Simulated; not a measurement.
# Monolayer HgIBr as photoemission might map it

A single sheet of HgIBr, cut from the crystal (space group Cmc2₁), with relaxed atoms (a = 4.363 Å and b = 4.363 Å in the plane at 70.5°). On the left, the states along lines of the zone; on the right, cuts at fixed wave vector, each scaled to its own maximum. Calculated with the LDA functional (a plane-wave cutoff of 420 eV and 6 × 6 × 1 k-points). Zero is the highest filled state on the path.

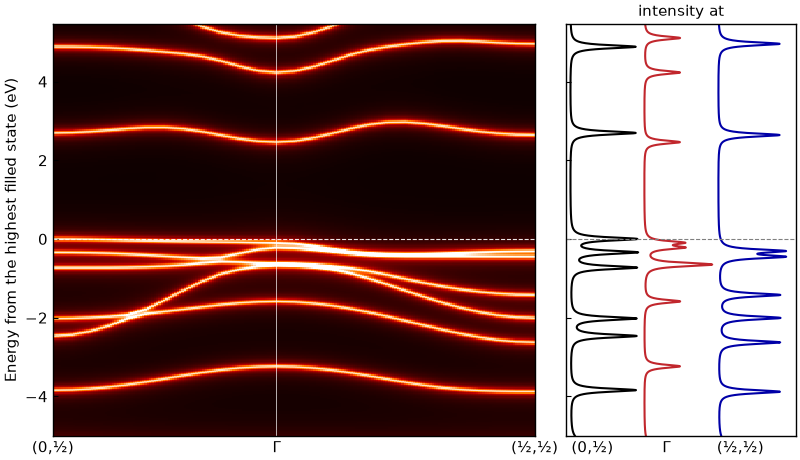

## Read from the plot

1. At which energies does the curve at Γ peak, counting down from zero?
2. Is this a metal or does it have a gap?

## Answers

1. At −0.10 and −0.22 eV (and deeper ones).
2. The highest filled state on the path lies at (0,½), the lowest empty one at Γ: an indirect gap of 2.46 eV, with 2.56 eV for the smallest vertical step, at Γ. The two differ so little that spin–orbit coupling, another lattice constant or another functional could make the gap direct. The layer is polar: the vacuum levels on its two sides differ by 0.5 eV, and that field shifts the states of one face against those of the other.

For this picture levels are drawn 100 meV wide (full width at half height), and joined by number between the computed points, so a crossing can look like a narrow gap; bright means much weight. Labels in brackets are fractions of the surface cell's reciprocal vectors. Kohn–Sham levels stand in for the energies that photoemission would measure, and matrix elements, which fade or hide some bands in a real spectrum, are left out. Photoemission itself sees only the part below zero. Whether HgIBr takes this crystal structure at room conditions isn't tested here. Gaps from this functional are too small as a rule. Spin–orbit coupling is left out; it splits the Hg 5d level in two, over 1 eV apart.

The run (SCF, states at listed k-points, fields at the nuclei and DOS, LDA, HgIBr, 3 atoms, k-mesh 6×6×1, cutoff 420 eV) took 7.1 s on 8 threads of Arm Neoverse V2, shared host.
